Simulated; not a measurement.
# AlFe (Pm-3m): a volume series of phonon spectra, part 2 of 4

Which modes of AlFe drive its thermal expansion?

DFT PBEsol, scalar-relativistic, plane waves, PAW.

So far. Step 2 (A first coarse run): The start is under -11 GPa at this level and looks like a metal on this mesh.

### Step 5. Relaxing to small residual forces and stress

The thresholds are tightened for a last relaxation ahead of the phonons, and where mesh or smearing change with them the cell follows.

input.yaml reads:

```yaml
crystal:
  lattice:
    - [2.8450080821, 0.0, 0.0]
    - [0.0, 2.8450080821, 0.0]
    - [0.0, 0.0, 2.8450080821]
  atoms:
    - { symbol: Al, position: [0.0, 0.0, 0.0] }
    - { symbol: Fe, position: [0.5, 0.5, 0.5], spin: 0.75 }
kpoints:
  mp_grid: { grid: [16, 16, 16] }
hamiltonian:
  xc: pbesol
scf:
  occupations: { method: gaussian, width: 0.15 }
output:
  forces: true
  stress: true
  eigenvalues: true
  populations: true
magnetization:
  spin_polarized: true
relax:
  adjacent_minimum: "off"
  f_tol: 0.001
  max_steps: 60
  cell: { stress_tol: 0.01 }
```

Run with:

```sh
$ dft run input.yaml --threads 4 --pin off --max-ram 8192MiB --backend cpu --events-out ev --progress --plain --runs-dir out
```

Numbers of over 12 decimals in the logs are rounded to 6 here.

The log of the run:

```text
[...]
Crystal: 2 atoms, lattice volume = 23.028 Å³
Basis set: ecut = 420 eV, 461 PW (Γ), exchange–correlation on 40×40×40 points (8 copies of the dense FFT grid, shifted against one another)
Bands: 14, of which v1, the nominal top of the filled ones, is band 10 counted from 1 (9 counted from 0)
Symmetry: 48 space group operations
[...]
cell:  # Å, volume = 23.0411 Å³
    - [2.845559, 0, 0]
    - [0, 2.845559, 0.0]
    - [0, 0.0, 2.845559]
  atoms:
    - { symbol: Al, position: [0, 0, 0] }
    - { symbol: Fe, position: [0.5, 0.5, 0.5] }
--- Löwdin populations: 2 sites ---
  site symbol       q [e]    m [muB]
     0     Al      3.1255    -0.0554
     1     Fe     15.7158     0.7359
  spilling = 0.008353 (of n_electrons = 19.000000)
[key lines of the parts left out:]
SCF converged after 7 iterations
Magnetization: 0.6822 μB (9.8411 up, 9.1589 down)
Free energy (F): -4974.105014 eV
Fermi energy:    14.448384 eV
P = ⅓ Tr σ = 0.0003 GPa (0.003 kbar)
```

Run time: 6.7 s. Hardware: 4 threads of Intel Xeon 6975P-C (Granite Rapids), shared host; peak memory 0.48 GiB; 23 s of CPU time.

Little changed from the start: no atom moved by 0.005 Å and no cell edge by 0.1 %.

This step gave:

```
magnetization          : 0.6822 μB
absolute magnetization : 0.7676 μB
site moments           : -0.02323, 0.7047 μB
pressure               : 2.75e-4 GPa
volume per atom        : 11.52 Å³
```

The residual pressure is 2.8e-4 GPa, small enough for phonons.

### Step 6. Lattice dynamics at this volume, V/V0 1

Phonons at this volume give one point of F(V, T); meshes stay fixed along the series.

input.yaml, the sections that differ from step 5:

```yaml
crystal:
  lattice:
    - [2.8455585126, 0.0, 0.0]
    - [0.0, 2.8455585126, 0.0]
    - [0.0, 0.0, 2.8455585126]
  atoms:
    - { symbol: Al, position: [0.0, 0.0, 0.0] }
    - { symbol: Fe, position: [0.5, 0.5, 0.5], spin: 0.78 }
output:
  eigenvalues: true
  populations: true
phonons:
  method: dfpt
  qmesh: [4, 4, 4]
  temperatures: { t_max: 1000, t_step: 50 }
  qpath:
    path:
      - [[0.0, 0.0, 0.0], [0.0, 0.5, 0.0], [0.5, 0.5, 0.0], [0.0, 0.0, 0.0], [0.5, 0.5, 0.5], [0.0, 0.5, 0.0]]
      - [[0.5, 0.5, 0.5], [0.5, 0.5, 0.0]]
    npoints: 10
# kpoints, hamiltonian, scf, magnetization: as in step 5
# relax: removed
```

The log of the run:

```text
[...]
Crystal: 2 atoms, lattice volume = 23.041 Å³
Basis set: ecut = 420 eV, 461 PW (Γ), exchange–correlation on 40×40×40 points (8 copies of the dense FFT grid, shifted against one another)
Bands: 14, of which v1, the nominal top of the filled ones, is band 10 counted from 1 (9 counted from 0)
Symmetry: 48 space group operations
[...]
k-points: 165 of 4096
[...]
Starting moments: Σ|m| = 0.78 μB on 1 of 2 sites
[...]
SCF 1 converged in 11 iterations: F = -4974.105014 eV  dr2 = 4.36e-10
[...]
a single point of the input's cell can leave the moments in the input for a lower state (scf.lower_state_search): this run first made a single point of its cell. This run's own SCFs start from the density of the state that the single point found, with the moments in the input. The single point stayed on the moments in the input.
[...]
Stability of the state it starts from, as read at its close in the collinear treatment: not read negative (Ritz values of 1 − χ₀K, real part plus size of imaginary part, from 0.57 to 0.73, by its mixing steps under the symmetry group of the SCF that read it); its run was given moments
[...]
SCF iter   5: F=-4974.105014 eV  HF=-4974.105014 eV  |F-HF|=1.82e-12  |Δ(HF+E_count)|=  3.64e-12  Δρ=6.77e-8 (↑5.03e-8 ↓6.77e-8)  dr2=2.84e-12  dr2_m=1.98e-14  M=0.682 μB ∫|m|=0.768 μB  ethr=1.00e-12  ⟨swp⟩=3.1  Hψ=15618  notcnv=0
SCF 2 converged in 5 iterations: F = -4974.105014 eV  dr2 = 2.84e-12
[...]
SCF iter   1: F=—  HF=-4974.105014 eV  |F-HF|=—  |Δ(HF+E_count)|=         —  Δρ=6.53e-8 (↑6.53e-8 ↓5.68e-8)  dr2=1.83e-12  dr2_m=3.50e-14  M=0.682 μB ∫|m|=0.768 μB  β_m=0.30  ethr=1.07e-8  ⟨swp⟩=3.0  Hψ=34795  notcnv=0
eigensolver tolerance schedule: the retry pair's looser diagonalisation over-reported the residual by 1109691.26 of it (diagonalisation noise at an unbounded share of the residual, at the tolerance the schedule requests for it); recorded, not acted on — ethr = c·dr2/N_el stays at c = 1.0e-1
[...]
SCF iter   2: F=—  HF=-4974.105014 eV  |F-HF|=—  |Δ(HF+E_count)|=   1.92e-9  Δρ=1.45e-7 (↑1.22e-7 ↓1.45e-7)  dr2=1.50e-11  dr2_m=3.27e-14  M=0.682 μB ∫|m|=0.768 μB  β_m=0.30  ethr=1.00e-12  ⟨swp⟩=5.9  Hψ=19176  notcnv=0
SCF iter   3: F=-4974.105014 eV  HF=-4974.105014 eV  |F-HF|=2.73e-12  |Δ(HF+E_count)|=  2.64e-11  Δρ=6.22e-8 (↑4.63e-8 ↓6.22e-8)  dr2=2.76e-12  dr2_m=1.60e-14  M=0.682 μB ∫|m|=0.768 μB  ethr=1.00e-12  ⟨swp⟩=1.0  Hψ=10593  notcnv=0
SCF 3 converged in 3 iterations: F = -4974.105014 eV  dr2 = 2.76e-12
phonons: the bands overlap, so this run is a metal and interpolates without the dipole-dipole term. If the crystal is really an insulator or semiconductor, its LO-TO splitting is missing
NSCF: frozen V_eff on 165 k-points
[...]
DFPT response loops at q = (0, 0, 0) (fractional): preconditioner auto → Kerker (q_TF=auto, 2.642 Å⁻¹) (partly filled bands, converged f_vac=0.000); β = 1.00, the filter's whole step (`scf.mixing.beta` (0.30) is not read by the response loops under this deck's `scf.mixing.preconditioner`; to damp them name `kerker` or `kerker_dos`, under which they read `scf.mixing.beta`, and type it under 1.00, their step now; both keys bind the ground state too); Broyden in place of MSR1
[...]
SCF converged after 5 iterations
Magnetization: 0.6822 μB (9.8411 up, 9.1589 down)
Absolute magnetization: 0.7676 μB (∫|ρ↑−ρ↓|, with the PAW one-centre terms)
[...]
Per-site moments (μB) at R_I (Å): [(-0.023228, 1.016534), (0.704664, 1.016534)]
Free energy (F): -4974.105014 eV
[...]
Internal energy: -4974.081584 eV  (E = F + TS)
E sigma→0 (E₀):  -4974.093299 eV
Entropy (-TS):   -0.023430 eV (-11.715 meV/atom)
Fermi energy:    14.448384 eV
[...]
--- Band table (eV; the first three rows and the last of 330) ---
  k-point 0 ↑: bands = [... 6 lower, 11.7879, 14.1205, 14.1205, 14.1205, 20.9316, 20.9316, 20.9316, 23.8975]
  k-point 1 ↑: bands = [... 6 lower, 11.8106, 14.0737, 14.0737, 14.1254, 20.2475, 21.0407, 21.0407, 23.8744]
  k-point 2 ↑: bands = [... 6 lower, 11.8762, 13.9458, 13.9458, 14.1394, 18.9861, 21.3564, 21.3564, 23.8064]
  k-point 164 ↓: bands = [... 6 lower, 11.1051, 15.5276, 15.5276, 17.4713, 17.4713, 17.4713, 18.9323, 21.0262]
--- Phonons (Γ-DFPT): 2 representative perturbations + reference (Σ response iterations 6) ---
  ASR residual: 7.188e-5 → 0.000e0 eV/Å²; symmetrization residual: 9.076e-7 eV/Å²
  ASR residual per site (eV/Å²): 6.64e-5 7.19e-5
  Γ frequencies (cm⁻¹): 0.00 0.00 0.00 358.48 358.48 358.48
--- Phonons (arbitrary-q DFPT): 10 irreducible q on the 4×4×4 mesh ---
  q = [0.0000, 0.0000, 0.0000] (star 1, of the zone-centre solve; hermiticity 2.11e-7, symmetrization 4.91e-13): 0.00 0.00 0.00 358.48 358.48 358.48
  q = [0.0000, 0.0000, 0.2500] (star 6, 4 solved perturbations in 4032 linear systems a pass and spin channel, the states on 1296 of 4096 k-point pairs; hermiticity 5.16e-7, symmetrization 3.60e-13): 141.86 141.86 167.33 331.08 335.40 335.40
[...]
q = [0.0000, 0.2500, -0.5000] (star 12, 6 solved perturbations on 1296 of 4096 k-point pairs; hermiticity 7.30e-8, symmetrization 3.32e-14): 127.19 160.20 249.18 294.46 357.90 365.37
[...]
sum rule: each row above includes the acoustic sum rule's correction from the zone centre's row sums; it moved no ω² by more than (0.82 cm⁻¹)²
  mesh force constants: q→R imaginary residual 3.29e-18; ASR residual 7.188e-5 → 0.000e0 eV/Å²; symmetrization residual 1.243e-14 eV/Å²
  interpolated dispersion: 62 rows × 6 modes
  density of states and harmonic sums: on the 24×24×24 q-mesh, interpolated from the force constants of a 4×4×4 supercell (no non-analytic term)
  largest difference from the sums on the solved wave vectors: F 1.03e-2 eV, S 1.43e-5 and C_V 4.02e-6 eV/K
  zero-point energy: 0.096215 eV/cell   skipped modes (ω ≤ 0): 3   left out of the sums: 3.62e-5 of the cell's modes: C_V's classical limit lies that fraction below 3 k_B per atom; for a crystal, a wire or a layer, F and S can be off by more, and a phonons.interpolated_qmesh denser along its periods is the remedy for the sampling
--- Löwdin populations: 2 sites ---
  site symbol       q [e]    m [muB]
     0     Al      3.1255    -0.0554
     1     Fe     15.7158     0.7359
  spilling = 0.008353 (of n_electrons = 19.000000)
```

The job ended after 6.3 min (4 threads; peak memory 3.8 GiB).

This step gave:

```
Γ frequencies                            : 0, 0, 0, 358.5, 358.5, 358.5 cm⁻¹ (negative: imaginary)
lowest frequency on the path             : 0 cm⁻¹
zero-point energy                        : 0.09621 eV/cell
point group                              : m-3m
highest frequency                        : 398.7 cm⁻¹
Debye temperature from the second moment : 512 K
```

No LO-TO term. Phonon branches along the path, in cm⁻¹:

| point | branch 1 | branch 2 | branch 3 | branch 4 | branch 5 | branch 6 |
| --- | --- | --- | --- | --- | --- | --- |
| Γ | 0 | 0 | 0 | 358 | 358 | 358 |
| X | 226 | 230 | 230 | 291 | 291 | 294 |
| M | 116 | 116 | 272 | 298 | 399 | 399 |
| Γ | 0 | 0 | 0 | 358 | 358 | 358 |
| R | 233 | 233 | 233 | 360 | 360 | 360 |
| X | 226 | 230 | 230 | 291 | 291 | 294 |
| jump to R | 233 | 233 | 233 | 360 | 360 | 360 |
| M | 116 | 116 | 272 | 298 | 399 | 399 |

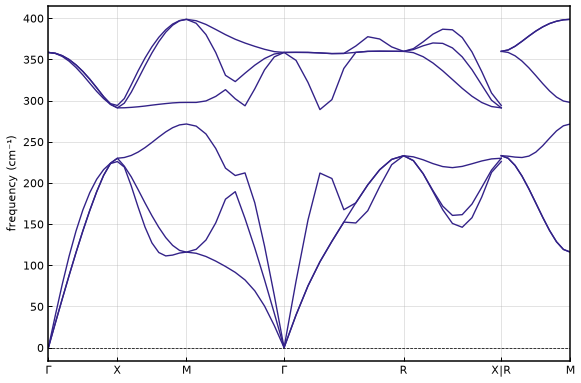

Phonon branches along the path.

Tetrahedra on 24 24 24, mean over bins of 5 cm⁻¹. Phonon density of states against wavenumber; read off at these points:

| wavenumber (cm⁻¹) | phonon density of states (1/cm⁻¹/cell) |
| --- | --- |
| 20.0 | 6.5e-5 |
| 40.0 | 4.0e-4 |
| 60.0 | 0.00106 |
| 80.0 | 0.00248 |
| 100.0 | 0.00655 |
| 120.0 | 0.0173 |
| 140.0 | 0.0216 |
| 157.5 | 0.03 |
| 160.0 | 0.0274 |
| 180.0 | 0.0180 |
| 200.0 | 0.0169 |
| 217.5 | 0.03 |
| 220.0 | 0.0275 |
| 240.0 | 0.0087 |
| 260.0 | 0.00404 |
| 280.0 | 0 |
| 300.0 | 0.0289 |
| 302.5 | 0.0294 |
| 320.0 | 0.0243 |
| 340.0 | 0.0260 |
| 360.0 | 0.0305 |
| 367.5 | 0.0420 |
| 380.0 | 0.0375 |

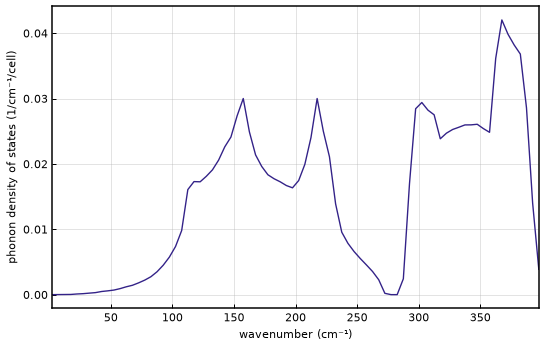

Phonon density of states, plotted against wavenumber.

Harmonic. Thermo, by row:

| T (K) | F_vib (meV/atom) | S (J/mol-atom/K) | C_V (J/mol-atom/K) |
| --- | --- | --- | --- |
| 0 | 48.11 | 0 | 0 |
| 50 | 48 | 0.922 | 2.785 |
| 100 | 46.54 | 5.046 | 9.907 |
| 150 | 42.61 | 10.17 | 15.31 |
| 200 | 36.05 | 15.06 | 18.57 |
| 250 | 27.09 | 19.43 | 20.51 |
| 300 | 16 | 23.29 | 21.71 |
| 350 | 3.03 | 26.7 | 22.5 |
| 400 | -11.6 | 29.74 | 23.03 |
| 450 | -27.73 | 32.47 | 23.41 |
| 500 | -45.21 | 34.95 | 23.69 |
| 550 | -63.92 | 37.22 | 23.9 |
| 600 | -83.76 | 39.31 | 24.06 |
| 650 | -104.6 | 41.24 | 24.19 |
| 700 | -126.5 | 43.04 | 24.29 |
| 750 | -149.2 | 44.72 | 24.37 |
| 800 | -172.8 | 46.29 | 24.44 |
| 850 | -197.2 | 47.77 | 24.5 |
| 900 | -222.3 | 49.18 | 24.55 |
| 950 | -248.1 | 50.51 | 24.59 |
| 1000 | -274.6 | 51.77 | 24.62 |

The modes has structure finer than the step of the table below, so its rows give means over 20 cm⁻¹, whole bins alone (the curve runs from -10 to 420 cm⁻¹). Peaks (cm⁻¹: height): Al 157.7: 0.00795, 301.1: 0.0260, 368.7: 0.0311; Fe 157.7: 0.0239, 220.0: 0.0267, 368.7: 0.00986.

Phonopy on the run's constants, 19x19x19 mesh, Gaussian sigma 3.1 cm⁻¹. Table of modes by wavenumber; means over each step; values in 1/cm⁻¹/cell:

| wavenumber (cm⁻¹) | Al | Fe |
| --- | --- | --- |
| 0 | 8.1e-6 | 1.4e-5 |
| 20 | 2.9e-5 | 6.3e-5 |
| 40 | 1.3e-4 | 2.8e-4 |
| 60 | 3.5e-4 | 7.5e-4 |
| 80 | 8.1e-4 | 0.00182 |
| 100 | 0.00216 | 0.00530 |
| 120 | 0.00449 | 0.0121 |
| 140 | 0.00561 | 0.0159 |
| 160 | 0.00630 | 0.0190 |
| 180 | 0.00397 | 0.0143 |
| 200 | 0.00285 | 0.0151 |
| 220 | 0.00161 | 0.0228 |
| 240 | 4.7e-4 | 0.00948 |
| 260 | 1.0e-4 | 0.00390 |
| 280 | 0.00177 | 2.6e-4 |
| 300 | 0.0227 | 0.00186 |
| 320 | 0.0215 | 0.00398 |
| 340 | 0.0202 | 0.00529 |
| 360 | 0.0241 | 0.00795 |
| 380 | 0.0267 | 0.00841 |
| 400 | 0.00416 | 0.00138 |

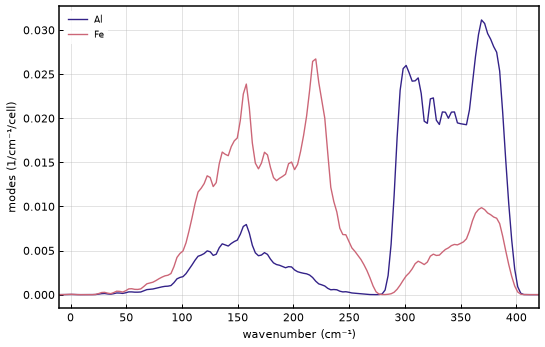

Modes, plotted against wavenumber.

No LO-TO term. The modes at Γ (shares of kinetic energy by element, %):

| mode | frequency (cm⁻¹) | symmetry | Al % | Fe % |
| --- | --- | --- | --- | --- |
| 1 | 0.0 | T1u | 33 | 67 |
| 2 | 0.0 | T1u | 33 | 67 |
| 3 | 0.0 | T1u | 33 | 67 |
| 4 | 358.5 | T1u | 67 | 33 |
| 5 | 358.5 | T1u | 67 | 33 |
| 6 | 358.5 | T1u | 67 | 33 |

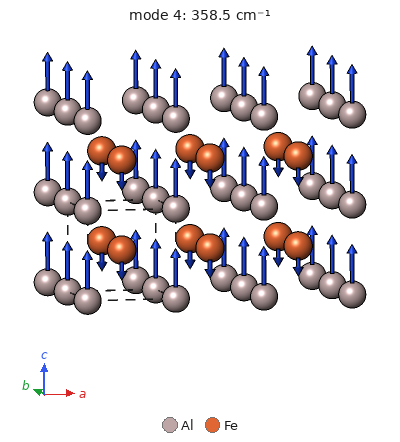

Displacement patterns of mode 4 at Γ; arrows are exaggerated. 3×2×2 cells are drawn. Some periodic images of atoms are drawn too.

No mode is imaginary beyond numerical noise at the solved wavevectors.

### Step 7. Single point at a scaled cell, V/V0 1.015

Symmetry fixes every atom, so a single point at the scaled cell gives the energy and pressure of this member.

The cell differs from the one that the last finished run ended in (a 2.846 → 2.860 Å, b 2.846 → 2.860 Å, c 2.846 → 2.860 Å).

input.yaml, the sections that differ from step 6:

```yaml
crystal:
  lattice:
    - [2.8597157531, 0.0, 0.0]
    - [0.0, 2.8597157531, 0.0]
    - [0.0, 0.0, 2.8597157531]
  atoms:
    - { symbol: Al, position: [0.0, 0.0, 0.0] }
    - { symbol: Fe, position: [0.5, 0.5, 0.5], spin: 0.78 }
output:
  forces: true
  stress: true
  eigenvalues: true
  populations: true
# kpoints, hamiltonian, scf, magnetization: as in step 6
# phonons: removed
```

The log of the run:

```text
[...]
Crystal: 2 atoms, lattice volume = 23.387 Å³
Basis set: ecut = 420 eV, 461 PW (Γ), exchange–correlation on 40×40×40 points (8 copies of the dense FFT grid, shifted against one another)
Bands: 14, of which v1, the nominal top of the filled ones, is band 10 counted from 1 (9 counted from 0)
Symmetry: 48 space group operations
[...]
k-points: 165 of 4096
[...]
Starting moments: Σ|m| = 0.78 μB on 1 of 2 sites
[...]
SCF iter   1: F=—  HF=-4973.807817 eV  |F-HF|=—  |Δ(HF+E_count)|=         —  Δρ=6.50e-2 (↑5.56e-2 ↓6.50e-2)  dr2=2.06e0  dr2_m=3.27e-2  M=0.802 μB ∫|m|=0.863 μB  β_m=0.30  ethr=3.10e-3  ⟨swp⟩=4.1  Hψ=21174  notcnv=0
[...]
SCF iter  10: F=-4974.102025 eV  HF=-4974.102025 eV  |F-HF|=2.46e-11  |Δ(HF+E_count)|=  5.58e-10  Δρ=3.62e-7 (↑3.62e-7 ↓1.69e-7)  dr2=2.98e-11  dr2_m=6.78e-12  M=0.691 μB ∫|m|=0.781 μB  ethr=2.20e-10  ⟨swp⟩=2.3  Hψ=14463  notcnv=0
SCF 1 converged in 10 iterations: F = -4974.102025 eV  dr2 = 2.98e-11
[...]
the search or the solves at the SCF's close seem to have found levels that the self-consistency loop had missed (the run counts 1). By its estimate they hold under 1e-12 electrons; where the run keeps them, the occupations were computed again with them
SCF converged after 10 iterations
Magnetization: 0.6906 μB (9.8453 up, 9.1547 down)
Absolute magnetization: 0.7807 μB (∫|ρ↑−ρ↓|, with the PAW one-centre terms)
[...]
Per-site moments (μB) at R_I (Å): [(-0.024536, 1.021592), (0.716158, 1.021592)]
Free energy (F): -4974.102025 eV
[...]
Internal energy: -4974.078057 eV  (E = F + TS)
E sigma→0 (E₀):  -4974.090041 eV
Entropy (-TS):   -0.023968 eV (-11.984 meV/atom)
Fermi energy:    14.207263 eV
[...]
--- Stress (GPa, compression-positive) ---
       -2.732613      -0.000000       0.000000
       -0.000000      -2.732613       0.000000
        0.000000       0.000000      -2.732613
  P = ⅓ Tr σ = -2.7326 GPa (-27.326 kbar)
--- Band table (eV; the first three rows and the last of 330) ---
  k-point 0 ↑: bands = [... 6 lower, 11.5881, 13.8625, 13.8625, 13.8625, 20.5936, 20.5936, 20.5936, 23.5702]
  k-point 1 ↑: bands = [... 6 lower, 11.6104, 13.8167, 13.8167, 13.8673, 19.9164, 20.7015, 20.7015, 23.5488]
  k-point 2 ↑: bands = [... 6 lower, 11.6744, 13.6914, 13.6914, 13.8809, 18.6641, 21.0137, 21.0137, 23.4856]
  k-point 164 ↓: bands = [... 6 lower, 10.9144, 15.2630, 15.2630, 17.2009, 17.2009, 17.2009, 18.5364, 20.6764]
--- Löwdin populations: 2 sites ---
  site symbol       q [e]    m [muB]
     0     Al      3.1338    -0.0581
     1     Fe     15.7076     0.7472
  spilling = 0.008350 (of n_electrons = 19.000000)
```

It took 2 s on 4 threads; peak memory 0.46 GiB; 5.9 s of CPU time.

Numbers from this step:

```
magnetization          : 0.6906 μB
absolute magnetization : 0.7807 μB
site moments           : -0.02454, 0.7162 μB
pressure               : -2.733 GPa
volume per atom        : 11.69 Å³
```

The cell carries a net spin moment of 0.69 μB and an absolute one of 0.78 μB.

### Step 8. Phonons, V/V0 1.015

Phonons at this volume give one point of F(V, T); meshes stay fixed along the series.

input.yaml, the sections that differ from step 7:

```yaml
crystal:
  lattice:
    - [2.8597157531, 0.0, 0.0]
    - [0.0, 2.8597157531, 0.0]
    - [0.0, 0.0, 2.8597157531]
  atoms:
    - { symbol: Al, position: [0.0, 0.0, 0.0] }
    - { symbol: Fe, position: [0.5, 0.5, 0.5], spin: 0.79 }
output:
  eigenvalues: true
  populations: true
phonons:
  method: dfpt
  qmesh: [4, 4, 4]
  temperatures: { t_max: 1000, t_step: 50 }
  qpath:
    path:
      - [[0.0, 0.0, 0.0], [0.0, 0.5, 0.0], [0.5, 0.5, 0.0], [0.0, 0.0, 0.0], [0.5, 0.5, 0.5], [0.0, 0.5, 0.0]]
      - [[0.5, 0.5, 0.5], [0.5, 0.5, 0.0]]
    npoints: 10
# kpoints, hamiltonian, scf, magnetization: as in step 7
```

The log of the run:

```text
[...]
Crystal: 2 atoms, lattice volume = 23.387 Å³
Basis set: ecut = 420 eV, 461 PW (Γ), exchange–correlation on 40×40×40 points (8 copies of the dense FFT grid, shifted against one another)
Bands: 14, of which v1, the nominal top of the filled ones, is band 10 counted from 1 (9 counted from 0)
Symmetry: 48 space group operations
[...]
k-points: 165 of 4096
[...]
ASR residual per site (eV/Å²): 5.90e-5 1.66e-5
  Γ frequencies (cm⁻¹): 0.00 0.00 0.00 349.62 349.62 349.62
--- Phonons (arbitrary-q DFPT): 10 irreducible q on the 4×4×4 mesh ---
[...]
interpolated dispersion: 62 rows × 6 modes
[...]
--- Löwdin populations: 2 sites ---
  site symbol       q [e]    m [muB]
     0     Al      3.1338    -0.0581
     1     Fe     15.7076     0.7472
  spilling = 0.008350 (of n_electrons = 19.000000)
[key lines of the parts left out:]
SCF converged after 5 iterations
Magnetization: 0.6906 μB (9.8453 up, 9.1547 down)
Free energy (F): -4974.102025 eV
Fermi energy:    14.207261 eV
```

Elapsed: 6.4 min, on 4 threads; peak memory 3.9 GiB.

No mode is imaginary beyond numerical noise at the solved wavevectors. The highest zone-centre mode (no LO–TO term) moved by -2.5 % for a volume change of +1.5 %.

### Step 9. A cell at another volume, V/V0 0.985

Symmetry fixes every atom, so a single point at the scaled cell gives the energy and pressure of this member.

The cell differs from the one that the last finished run ended in (a 2.860 → 2.831 Å, b 2.860 → 2.831 Å, c 2.860 → 2.831 Å).

input.yaml, the sections that differ from step 8:

```yaml
crystal:
  lattice:
    - [2.8312589822, 0.0, 0.0]
    - [0.0, 2.8312589822, 0.0]
    - [0.0, 0.0, 2.8312589822]
  atoms:
    - { symbol: Al, position: [0.0, 0.0, 0.0] }
    - { symbol: Fe, position: [0.5, 0.5, 0.5], spin: 0.78 }
output:
  forces: true
  stress: true
  eigenvalues: true
  populations: true
# kpoints, hamiltonian, scf, magnetization: as in step 8
# phonons: removed
```

The log of the run:

```text
[...]
Crystal: 2 atoms, lattice volume = 22.695 Å³
Basis set: ecut = 420 eV, 461 PW (Γ), exchange–correlation on 40×40×40 points (8 copies of the dense FFT grid, shifted against one another)
Bands: 14, of which v1, the nominal top of the filled ones, is band 10 counted from 1 (9 counted from 0)
Symmetry: 48 space group operations
[...]
k-point 2 ↑: bands = [... 6 lower, 12.0830, 14.2072, 14.2072, 14.4051, 19.3176, 21.7092, 21.7092, 24.1360]
  k-point 164 ↓: bands = [... 6 lower, 11.3012, 15.8003, 15.8003, 17.7494, 17.7494, 17.7494, 19.3396, 21.3859]
--- Löwdin populations: 2 sites ---
  site symbol       q [e]    m [muB]
     0     Al      3.1170    -0.0528
     1     Fe     15.7242     0.7248
  spilling = 0.008358 (of n_electrons = 19.000000)
[key lines of the parts left out:]
SCF converged after 11 iterations
Magnetization: 0.6739 μB (9.8369 up, 9.1631 down)
Free energy (F): -4974.101871 eV
Fermi energy:    14.696626 eV
P = ⅓ Tr σ = 2.9566 GPa (29.566 kbar)
```

Wall time 2.2 s (4 threads); peak memory 0.46 GiB; 7.1 s of CPU time.

The cell carries a net spin moment of 0.67 μB and an absolute one of 0.75 μB.

(Continued in part 3 of 4.)

[Logs are printed without paths, hosts, clocks, repeated set-up lines and the standing remarks that a program may print on its own settings, such as how far it seeks lower states.]

[Hosts, paths, dates, database ids (printed as entryN), source tags and the programs' standing remarks are cut or masked in the printed files.]

[A step with changed settings may run another functional than the one named; its input shows which.]

[Pressures of single members of a volume series are the stress at the run's cutoff; with an incomplete basis they can lie off −dE/dV of the same runs, and they are not shown converged.]
